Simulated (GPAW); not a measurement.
## A GW chain in GPAW: SbSI (Pnma)

Wanted: ground state, empty states, screening and self-energy for SbSI (Pnma).

Program: GPAW 26.7.0. Level of theory: LDA and many-body steps on it, plane waves. Results are calculated unless marked as measured.

The database entry behind the starting cell differs from later determinations by our own check (chain axis about 1.5 % long), so it need not match the best structure at ambient conditions.

## (1) Set-up

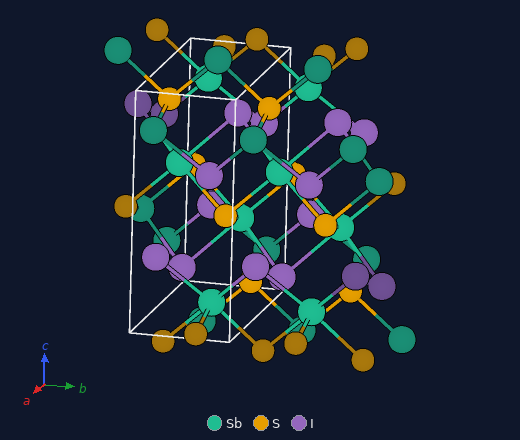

Start, viewed slightly off an axis; antimony teal, sulfur orange, iodine purple. 1×2×1 cells are drawn. Some periodic images of atoms are drawn too.

The cell and positions come from the Crystallography Open Database and are kept as given unless a step says otherwise. Spin-orbit coupling is left out unless a step names it.

## (2) Ground state

This step: GPAW 26.7.0; DFT, LDA, plane waves, PAW.

The ground-state density comes first.

run.py

```python
import json
import numpy as np
from gpaw.mpi import world
from ase import Atoms
from gpaw import GPAW, PW, FermiDirac

atoms = Atoms(['Sb', 'Sb', 'Sb', 'Sb', 'S', 'S', 'S', 'S', 'I', 'I', 'I', 'I'],
    cell=[[8.4900000000, 0.0000000000, 0.0000000000],
      [0.0000000000, 4.1600000000, 0.0000000000],
      [0.0000000000, 0.0000000000, 10.1000000000]],
    scaled_positions=[[0.1180000000, 0.2500000000, 0.8700000000],
      [0.8820000000, 0.7500000000, 0.1300000000],
      [0.6180000000, 0.2500000000, 0.6300000000],
      [0.3820000000, 0.7500000000, 0.3700000000],
      [0.8350000000, 0.2500000000, 0.9400000000],
      [0.1650000000, 0.7500000000, 0.0600000000],
      [0.3350000000, 0.2500000000, 0.5600000000],
      [0.6650000000, 0.7500000000, 0.4400000000],
      [0.5150000000, 0.2500000000, 0.1750000000],
      [0.4850000000, 0.7500000000, 0.8250000000],
      [0.0150000000, 0.2500000000, 0.3250000000],
      [0.9850000000, 0.7500000000, 0.6750000000]],
    pbc=(True, True, True))
calc = GPAW(mode=PW(450),
    xc='LDA',
    kpts={'size': (4, 6, 4), 'gamma': True},
    occupations=FermiDirac(0.001),
    nbands=-12,
    convergence={'density': 1e-6, 'bands': -3},
    maxiter=100,
    txt='gs.txt')
atoms.calc = calc
res = {'energy': atoms.get_potential_energy(), 'forces': atoms.get_forces(), 'stress': atoms.get_stress()}
kpts = calc.get_ibz_k_points()
res['kpts'] = kpts
res['eigenvalues'] = [calc.get_eigenvalues(kpt=k) for k in range(len(kpts))]
res['n_electrons'] = calc.get_number_of_electrons()
calc.write('gs.gpw')

if world.rank == 0:
    with open('result.json', 'w') as f:
        json.dump(res, f, default=lambda x: x.tolist())
```

Command:

```bash
$ mpirun -n 8 gpaw python run.py
```

Numbers of over 12 decimals in the logs are rounded to 6 here.

Log:

```text
__  _  _
 | _ |_)|_||  |
 |__||  | ||/\| - 26.7.0

Input parameters:
  mode=PW(ecut=450.000000),
  convergence={'density': 1e-06, 'bands': -3},
  kpts=MonkhorstPack(size=(4, 6, 4), gamma=True),
  maxiter=100,
  nbands=-12,
  occupations=Occupations(name='fermi-dirac', width=0.001, fixmagmom=False),
  xc=XC(name='LDA')
  [... matrices ...]
Diagonalizing LCAO Hamiltonian
Converting LCAO to pw mode
    .--------------------.
   /|                    |
  / |                    |
 *  |        I     S     |
 |  Sb                   |
 |  |                   I|
 |  |                    |
 |  |          SbS       |
 |  |    S Sb            |
 |  |                    |
 |I |                    |
 |  |                 Sb |
 |  .--S-----I-----------.
 | /                    /
 |/                    /
 *--------------------*

Atoms  # Å, Bohr magnetons
|    | symbol |        x |        y |        z |    initial magnetic moments |
|  0 |     Sb | 1.001820 | 1.040000 | 8.787000 | ( 0.0000,  0.0000,  0.0000) |
|  1 |     Sb | 7.488180 | 3.120000 | 1.313000 | ( 0.0000,  0.0000,  0.0000) |
|  2 |     Sb | 5.246820 | 1.040000 | 6.363000 | ( 0.0000,  0.0000,  0.0000) |
|  3 |     Sb | 3.243180 | 3.120000 | 3.737000 | ( 0.0000,  0.0000,  0.0000) |
|  4 |      S | 7.089150 | 1.040000 | 9.494000 | ( 0.0000,  0.0000,  0.0000) |
|  5 |      S | 1.400850 | 3.120000 | 0.606000 | ( 0.0000,  0.0000,  0.0000) |
|  6 |      S | 2.844150 | 1.040000 | 5.656000 | ( 0.0000,  0.0000,  0.0000) |
|  7 |      S | 5.645850 | 3.120000 | 4.444000 | ( 0.0000,  0.0000,  0.0000) |
|  8 |      I | 4.372350 | 1.040000 | 1.767500 | ( 0.0000,  0.0000,  0.0000) |
|  9 |      I | 4.117650 | 3.120000 | 8.332500 | ( 0.0000,  0.0000,  0.0000) |
| 10 |      I | 0.127350 | 1.040000 | 3.282500 | ( 0.0000,  0.0000,  0.0000) |
| 11 |      I | 8.362650 | 3.120000 | 6.817500 | ( 0.0000,  0.0000,  0.0000) |

Unit cell  # Å
| periodic |        x |        y |         z |   lengths |    angles |
|      yes | 8.490000 | 0.000000 |  0.000000 |  8.490000 | 90.000000 |
|      yes | 0.000000 | 4.160000 |  0.000000 |  4.160000 | 90.000000 |
|      yes | 0.000000 | 0.000000 | 10.100000 | 10.100000 | 90.000000 |

Number of symmetries: 2
Symmetry operations  # r_c * U_cc + t_c -> r_c
|   | kind |            matrix            |
| 0 |  E   |  1, 0, 0,  0, 1, 0,  0, 0, 1 |
| 1 |  i   | -1, 0, 0,  0,-1, 0,  0, 0,-1 |

BZ-sampling:
  Number of BZ points: 96
  Number of IBZ points: 52

  Monkhorst-Pack size: [4, 6, 4]
  Monkhorst-Pack shift: [0.125, 0.083333, 0.125]

K-points  # in reciprocal-cell coordinates
|     |                                coordinates |     weight |
|   0 | (  0.00000000,   0.00000000,   0.00000000) | 0.01041667 |
|   1 | (  0.00000000,   0.00000000,   0.25000000) | 0.02083333 |
|   2 | (  0.00000000,   0.00000000,   0.50000000) | 0.01041667 |
|   3 | (  0.00000000,   0.16666667,  -0.25000000) | 0.02083333 |
|   4 | (  0.00000000,   0.16666667,   0.00000000) | 0.02083333 |
|   5 | (  0.00000000,   0.16666667,   0.25000000) | 0.02083333 |
|   6 | (  0.00000000,   0.16666667,   0.50000000) | 0.02083333 |
|   7 | (  0.00000000,   0.33333333,  -0.25000000) | 0.02083333 |
|   8 | (  0.00000000,   0.33333333,   0.00000000) | 0.02083333 |
|   9 | (  0.00000000,   0.33333333,   0.25000000) | 0.02083333 |
| ... |                                            |            |
|  51 | (  0.50000000,   0.50000000,   0.50000000) | 0.01041667 |

Plane wave coefficients: 7786
Cutoff: 450.000000 eV

Spin-components: 1 (collinear spins)
Bands:           68
Projectors:      64
Spin-degeneracy: 2
Datatype:        complex128

  Storage: CPU
  Wave functions: 437_275_904 bytes (54_659_488 per core)
  Projectors: 237_929_536 bytes (29_741_192 per core)
  [... matrices ...]
Parallelization:
  kpt:    8
  domain: 1
  band:   1

Density:
  Valence electrons: 112.0
  Components: 1
  Grid points: [42 21 50]
  Charge: 0.0  # |e|

Potential:
  Grid points: [42 21 50]

species:
  Sb:
    name:    Antimony
    Z:       51.0
    valence: 15
    core:    36
    charge:  0.0  # [|e|]
    compensation charges:
      type: gauss
      rc: 0.36  # [Å]
      lmax: 2
    cutoffs:
      filter: 2.23  # [Å]
      core: 2.23  # [Å]
    projectors
    | kind |    occ | energy [eV] | rcut [Å] |
    |   5s |  2.000 |     -13.069 |    1.154 |
    |   5p |  3.000 |      -4.994 |    1.233 |
    |   4d | 10.000 |     -33.564 |    1.196 |
    |    s |        |      14.142 |    1.154 |
    |    p |        |      22.217 |    1.233 |
    |    d |        |      -6.353 |    1.196 |

    Using partial waves for Sb as LCAO basis

  S:
    name:    Sulfur
    Z:       16.0
    valence: 6
    core:    10
    charge:  0.0  # [|e|]
    compensation charges:
      type: gauss
      rc: 0.24  # [Å]
      lmax: 2
    cutoffs:
      filter: 1.77  # [Å]
      core: 1.66  # [Å]
    projectors
    | kind |    occ | energy [eV] | rcut [Å] |
    |   3s |  2.000 |     -17.278 |    0.974 |
    |   3p |  4.000 |      -7.106 |    0.979 |
    |    s |        |       9.933 |    0.974 |
    |    p |        |      20.105 |    0.979 |
    |    d |        |       0.000 |    0.900 |

    Using partial waves for S as LCAO basis

  I:
    name:    Iodine
    Z:       53.0
    valence: 7
    core:    46
    charge:  0.0  # [|e|]
    compensation charges:
      type: gauss
      rc: 0.37  # [Å]
      lmax: 2
    cutoffs:
      filter: 2.06  # [Å]
      core: 2.90  # [Å]
    projectors
    | kind |    occ | energy [eV] | rcut [Å] |
    |   5s |  2.000 |     -17.626 |    1.164 |
    |   5p |  5.000 |      -7.241 |    1.164 |
    |    s |        |       9.585 |    1.164 |
    |    p |        |      19.970 |    1.164 |
    |    d |        |       0.000 |    1.164 |

    Using partial waves for I as LCAO basis

Reference energy: -1521362.021913  # eV

eigensolver:
  PPCG
  Converge bands: -3
  niter=2

density mixing:
  MSR1-Mixer
  Pratt-step length: 0.05
  Maximum mixing coefficient: 0.75
  Old densities: 10
  SVD Regularization: 0.005
  Good broyden scale: 1.0
  Trust region scale: 1.0
  Backstep threshold: 4.0
  History deletion threshold: 6.0
  Fourier metric: weight=20.0, sigma=0.015

occupation numbers:
  Fermi-Dirac:
    width: 0.0010  # eV

poisson solver:
  ecut: 3600.000000  # eV

xc functional:
  name: None

Initialization done in: 3.722 s

convergence criteria:
- Maximum integral of absolute [dens]ity change: 1e-06 electrons / valence electron
- Maximum [total energy] change in last 3 cyles: 0.0005 eV / valence electron
- Maximum integral of absolute [eigenst]ate change: 4e-08 eV^2 / valence electron
maximum number of iterations: 100

SCF iterations
|iter     |     time |      energy | eigst |  dens |
|iter:   1|  |  -51.934183 | +0.85 |       |
|iter:   2|  |  -51.614801 | -0.34 | -1.23 |
|iter:   3|  |  -50.376266 | -0.56 | -1.29 |
|iter:   4|  |  -50.292605 | -1.31 | -1.69 |
|iter:   5|  |  -50.279049 | -2.18 | -1.97 |
|iter:   6|  |  -50.276635c| -2.74 | -2.33 |
|iter:   7|  |  -50.276665c| -3.26 | -3.18 |
|iter:   8|  |  -50.276671c| -3.73 | -3.76 |
|iter:   9|  |  -50.276672c| -4.02 | -4.21 |
|iter:  10|  |  -50.276672c| -4.39 | -4.69 |
|iter:  11|  |  -50.276672c| -4.64 | -5.36 |
|iter:  12|  |  -50.276672c| -4.98 | -5.83 |
|iter:  13|  |  -50.276672c| -5.20 | -6.28c|
|iter:  14|  |  -50.276672c| -5.52 | -6.86c|
|iter:  15|  |  -50.276672c| -5.73 | -7.39c|
|iter:  16|  |  -50.276672c| -6.03 | -7.77c|
|iter:  17|  |  -50.276672c| -6.23 | -8.29c|
|iter:  18|  |  -50.276672c| -6.52 | -8.37c|
|iter:  19|  |  -50.276672c| -6.70 | -8.78c|
|iter:  20|  |  -50.276672c| -7.01 | -8.93c|
|iter:  21|  |  -50.276672c| -7.17 | -9.36c|
|iter:  22|  |  -50.276672c| -7.45c| -9.37c|

Converged in 22 steps
SCF loop duration: 207.676 s (9.440 s/step)
Energy contributions relative to reference atoms: (reference = -1521362.021913)
  [... matrices ...]
Energy contributions:
  Kinetic:          13.291344
  Coulomb:         -19.798667
  Zero:              0.807052
  External:          0.000000
  Xc:              -44.576400
  Entropy:          -0.000000
  Spinorbit:         0.000000
  ----------------------------
  Free energy:     -50.276672
  Extrapolated:    -50.276672

dipole moment: (0.000150, 0.000074, 0.000179)  # |e|*Ang

Fermi level: 5.166
Eigenvalues  # (at kpt = [0.000, 0.000, 0.000])
| band index |      eig [eV] | occ [0-2] |
|          0 |       -24.685 |     2.000 |
|        ... |               |           |
|         48 |         3.026 |     2.000 |
|         49 |         3.050 |     2.000 |
|         50 |         3.074 |     2.000 |
|         51 |         3.114 |     2.000 |
|         52 |         3.462 |     2.000 |
|         53 |         3.625 |     2.000 |
|         54 |         3.760 |     2.000 |
|         55 |         4.011 |     2.000 |
|         56 |         5.979 |     0.000 |
[...]
|         63 |         7.161 |     0.000 |
|        ... |               |           |
|         67 |         8.348 |     0.000 |

Gap: 1.462 eV
Transition (v -> c):
  (s=0, k=13, n=55, [0.00, 0.50, 0.50]) -> (s=0, k=40, n=56, [0.50, 0.00, 0.50])
Direct/indirect transitions are different
Direct gap: 1.581 eV
Transition at: (s=0, k=22, n=55, [0.25, 0.00, -0.25])
  [... matrices ...]
Forces  # eV/Ang
|        x |        y |        z |
| -0.29605 | -0.00010 |  0.82720 |  # Sb   0
|  0.29605 |  0.00010 | -0.82720 |  # Sb   1
| -0.29605 | -0.00010 | -0.82720 |  # Sb   2
|  0.29605 |  0.00010 |  0.82720 |  # Sb   3
|  0.67063 |  0.00003 |  0.92902 |  # S    4
| -0.67063 | -0.00003 | -0.92902 |  # S    5
|  0.67063 |  0.00003 | -0.92902 |  # S    6
| -0.67063 | -0.00003 |  0.92902 |  # S    7
| -0.11367 | -0.00000 | -0.04641 |  # I    8
|  0.11367 |  0.00000 |  0.04641 |  # I    9
| -0.11367 | -0.00000 |  0.04641 |  # I   10
|  0.11367 |  0.00000 | -0.04641 |  # I   11

Force computation time: 2.150  # s

Stress tensor  # eV/Ang^3
|        x |        y |        z |
| 0.023181 | 0.000000 | 0.000000 |
| 0.000000 | 0.031980 | 0.000000 |
| 0.000000 | 0.000000 | 0.028278 |

Stress computation time: 5.756  # s

# Writing to gs.gpw (mode='')
  [... matrices ...]
```

Run time: 3.7 min. Hardware: 8 MPI ranks of Arm Neoverse V1, shared host; peak memory 2.6 GiB.

Numbers from this step:

```yaml
total_energy: -50.2767 eV
gap: 1.462 eV
k_of_the_valence_top: 0, 0.5, 0.5
k_of_the_conduction_bottom: 0.5, 0, 0.5
least_direct_gap: 1.581 eV
pressure: -4.456 GPa
```

The gap is indirect, with the least direct gap 0.12 eV higher. The pressure of -4 GPa says that this functional would shrink the cell; it is kept.

## (3) Bands along the symmetry lines

The cheap functional maps the bands first; the places of the edges decide which points the dearer methods must see.

run.py

```python
import json
import numpy as np
from gpaw.mpi import world
from gpaw import GPAW

path = [[0.000000, 0.000000, 0.000000],
    [0.062500, 0.000000, 0.000000],
    [0.125000, 0.000000, 0.000000],
    [0.187500, 0.000000, 0.000000],
    [0.250000, 0.000000, 0.000000],
    [0.312500, 0.000000, 0.000000],
    [0.375000, 0.000000, 0.000000],
    [0.437500, 0.000000, 0.000000],
    [0.500000, 0.000000, 0.000000],
    [0.500000, 0.062500, 0.000000],
    [0.500000, 0.125000, 0.000000],
    [0.500000, 0.187500, 0.000000],
    [0.500000, 0.250000, 0.000000],
    [0.500000, 0.312500, 0.000000],
    [0.500000, 0.375000, 0.000000],
    [0.500000, 0.437500, 0.000000],
    [0.500000, 0.500000, 0.000000],
    [0.437500, 0.500000, 0.000000],
    [0.375000, 0.500000, 0.000000],
    [0.312500, 0.500000, 0.000000],
    [0.250000, 0.500000, 0.000000],
    [0.187500, 0.500000, 0.000000],
    [0.125000, 0.500000, 0.000000],
    [0.062500, 0.500000, 0.000000],
    [0.000000, 0.500000, 0.000000],
    [0.000000, 0.437500, 0.000000],
    [0.000000, 0.375000, 0.000000],
    [0.000000, 0.312500, 0.000000],
    [0.000000, 0.250000, 0.000000],
    [0.000000, 0.187500, 0.000000],
    [0.000000, 0.125000, 0.000000],
    [0.000000, 0.062500, 0.000000],
    [0.000000, 0.000000, 0.000000],
    [0.000000, 0.000000, 0.062500],
    [0.000000, 0.000000, 0.125000],
    [0.000000, 0.000000, 0.187500],
    [0.000000, 0.000000, 0.250000],
    [0.000000, 0.000000, 0.312500],
    [0.000000, 0.000000, 0.375000],
    [0.000000, 0.000000, 0.437500],
    [0.000000, 0.000000, 0.500000],
    [0.062500, 0.000000, 0.500000],
    [0.125000, 0.000000, 0.500000],
    [0.187500, 0.000000, 0.500000],
    [0.250000, 0.000000, 0.500000],
    [0.312500, 0.000000, 0.500000],
    [0.375000, 0.000000, 0.500000],
    [0.437500, 0.000000, 0.500000],
    [0.500000, 0.000000, 0.500000],
    [0.500000, 0.062500, 0.500000],
    [0.500000, 0.125000, 0.500000],
    [0.500000, 0.187500, 0.500000],
    [0.500000, 0.250000, 0.500000],
    [0.500000, 0.312500, 0.500000],
    [0.500000, 0.375000, 0.500000],
    [0.500000, 0.437500, 0.500000],
    [0.500000, 0.500000, 0.500000],
    [0.437500, 0.500000, 0.500000],
    [0.375000, 0.500000, 0.500000],
    [0.312500, 0.500000, 0.500000],
    [0.250000, 0.500000, 0.500000],
    [0.187500, 0.500000, 0.500000],
    [0.125000, 0.500000, 0.500000],
    [0.062500, 0.500000, 0.500000],
    [0.000000, 0.500000, 0.500000],
    [0.000000, 0.437500, 0.500000],
    [0.000000, 0.375000, 0.500000],
    [0.000000, 0.312500, 0.500000],
    [0.000000, 0.250000, 0.500000],
    [0.000000, 0.187500, 0.500000],
    [0.000000, 0.125000, 0.500000],
    [0.000000, 0.062500, 0.500000],
    [0.000000, 0.000000, 0.500000],
    [0.500000, 0.000000, 0.000000],
    [0.500000, 0.000000, 0.062500],
    [0.500000, 0.000000, 0.125000],
    [0.500000, 0.000000, 0.187500],
    [0.500000, 0.000000, 0.250000],
    [0.500000, 0.000000, 0.312500],
    [0.500000, 0.000000, 0.375000],
    [0.500000, 0.000000, 0.437500],
    [0.500000, 0.000000, 0.500000],
    [0.000000, 0.500000, 0.000000],
    [0.000000, 0.500000, 0.062500],
    [0.000000, 0.500000, 0.125000],
    [0.000000, 0.500000, 0.187500],
    [0.000000, 0.500000, 0.250000],
    [0.000000, 0.500000, 0.312500],
    [0.000000, 0.500000, 0.375000],
    [0.000000, 0.500000, 0.437500],
    [0.000000, 0.500000, 0.500000],
    [0.500000, 0.500000, 0.000000],
    [0.500000, 0.500000, 0.062500],
    [0.500000, 0.500000, 0.125000],
    [0.500000, 0.500000, 0.187500],
    [0.500000, 0.500000, 0.250000],
    [0.500000, 0.500000, 0.312500],
    [0.500000, 0.500000, 0.375000],
    [0.500000, 0.500000, 0.437500],
    [0.500000, 0.500000, 0.500000]]
calc = GPAW('gs.gpw').fixed_density(kpts=path,
    symmetry='off',
    nbands=66,
    convergence={'bands': 62},
    txt='bands.txt')
res = {}
kpts = calc.get_ibz_k_points()
res['kpts'] = kpts
res['eigenvalues'] = [calc.get_eigenvalues(kpt=k) for k in range(len(kpts))]
res['n_electrons'] = calc.get_number_of_electrons()

if world.rank == 0:
    with open('result.json', 'w') as f:
        json.dump(res, f, default=lambda x: x.tolist())
```

Command:

```bash
$ mpirun -n 8 gpaw python run.py
```

Log:

```text
Diagonalizing LCAO Hamiltonian
Converting LCAO to pw mode
convergence criteria:
- Maximum integral of absolute [eigenst]ate change: 4e-08 eV^2 / valence electron
maximum number of iterations: 100

SCF iterations
|iter     |     time |      energy | eigst |  dens |
|iter:   1|  |             | +0.82 |       |
|iter:   2|  |             | -0.60 |       |
|iter:   3|  |             | -1.38 |       |
[...]
|iter:  19|  |             | -6.88 |       |
|iter:  20|  |             | -7.14 |       |
|iter:  21|  |             | -7.47c|       |
SCF steps: 21
  __  _  _
 | _ |_)|_||  |
 |__||  | ||/\| - 26.7.0

Input parameters:
  mode=PW(ecut=450.000000),
  convergence={'bands': 62},
  gpts=array([42, 21, 50]),
  kpts=KPoints(kpts=array([[0.    , 0.    , 0.    ],
         [0.0625, 0.    , 0.    ],
         [0.125 , 0.    , 0.    ],
         [0.1875, 0.    , 0.    ],
         [0.25  , 0.    , 0.    ],
         [0.3125, 0.    , 0.    ],
         [0.375 , 0.    , 0.    ],
[...]
[0.5   , 0.0625, 0.    ],
[...]
[0.5   , 0.1875, 0.    ],
[...]
[0.5   , 0.3125, 0.    ],
[...]
[0.    , 0.    , 0.0625],
[...]
[0.    , 0.    , 0.1875],
[...]
[0.    , 0.    , 0.3125],
[...]
[0.1875, 0.5   , 0.5   ],
[...]
[0.0625, 0.5   , 0.5   ],
[...]
[0.    , 0.1875, 0.5   ],
[...]
[0.    , 0.0625, 0.5   ],
[...]
[0.5   , 0.5   , 0.25  ],
         [0.5   , 0.5   , 0.3125],
         [0.5   , 0.5   , 0.375 ],
         [0.5   , 0.5   , 0.4375],
         [0.5   , 0.5   , 0.5   ]])),
  maxiter=100,
  nbands=66,
  occupations=Occupations(name='fermi-dirac', width=0.001, fixmagmom=False),
  parallel={},
  symmetry=Symmetry(point_group=False, time_reversal=False),
  xc=XC(name='LDA')
  [... matrices ...]
timing:  # [seconds]
  Total: 0.077  # ━━━━━━━━━━━━━━━━━━━━━━━━━━━━━━━━━━━━━━━━━━━━━━━━━━━━━━━━━━━
```

Wall time 6.5 min (8 MPI ranks); peak memory 3.4 GiB.

This step gave:

```yaml
gap: 1.461 eV
k_of_the_valence_top: 0, 0.5, 0.5
k_of_the_conduction_bottom: 0.4375, 0, 0.5
least_direct_gap: 1.604 eV
```

The gap is 1.461 eV, −0.001 eV from the run before at this level.

Electronic bands along the path, in eV, zero at the top of the highest filled band:

```
    point  band 53  band 54  band 55  band 56  band 57  band 58  band 59  band 60
        Γ    -0.69    -0.53    -0.39    -0.14     1.82     1.91     1.93     2.38
        X    -0.53    -0.53    -0.03    -0.03     1.93     1.93     2.25     2.25
        S    -0.73    -0.73    -0.73    -0.73     2.65     2.65     2.65     2.65
        Y    -0.73    -0.73    -0.70    -0.70     2.25     2.25     2.98     2.98
        Γ    -0.69    -0.53    -0.39    -0.14     1.82     1.91     1.93     2.38
        Z    -0.40    -0.40    -0.06    -0.06     1.60     1.60     2.06     2.06
        U    -0.27    -0.27    -0.19    -0.19     1.46     1.46     2.08     2.08
        R    -0.43    -0.43    -0.43    -0.43     2.29     2.29     2.29     2.29
        T    -0.67    -0.67     0.00     0.00     2.09     2.09     2.19     2.19
        Z    -0.40    -0.40    -0.06    -0.06     1.60     1.60     2.06     2.06
jump to X    -0.53    -0.53    -0.03    -0.03     1.93     1.93     2.25     2.25
        U    -0.27    -0.27    -0.19    -0.19     1.46     1.46     2.08     2.08
jump to Y    -0.73    -0.73    -0.70    -0.70     2.25     2.25     2.98     2.98
        T    -0.67    -0.67     0.00     0.00     2.09     2.09     2.19     2.19
jump to S    -0.73    -0.73    -0.73    -0.73     2.65     2.65     2.65     2.65
        R    -0.43    -0.43    -0.43    -0.43     2.29     2.29     2.29     2.29
```

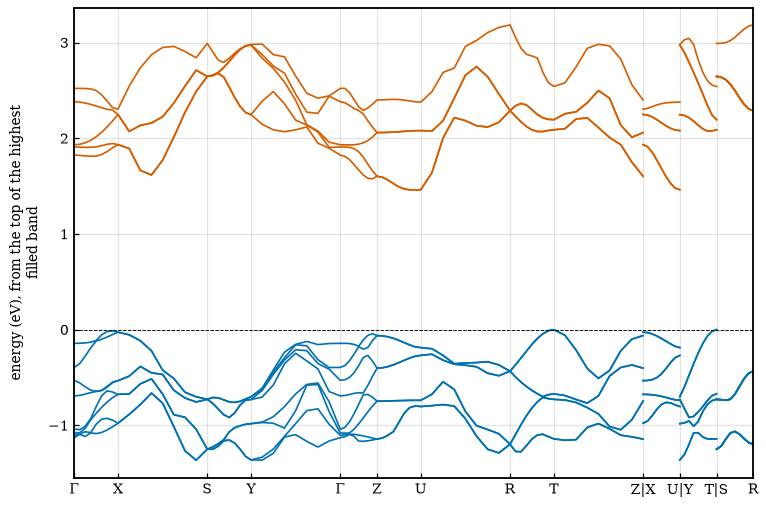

Electronic bands along the path; lines of filled and empty bands in two colours.

(Continued in part 2 of 2.)

[Paths, hosts, dates, memory and timing lines, banners, echoed tables and standing remarks are left out of the program output.]

[Logs are printed without paths, hosts, clocks, repeated set-up lines and the standing remarks that a program may print on its own settings, such as how far it seeks lower states.]

[Runs of the session that timed out or met a known fault of the program may be left out.]

[Hosts, paths, dates, database ids (printed as entryN), source tags and the programs' standing remarks are cut or masked in the printed files.]
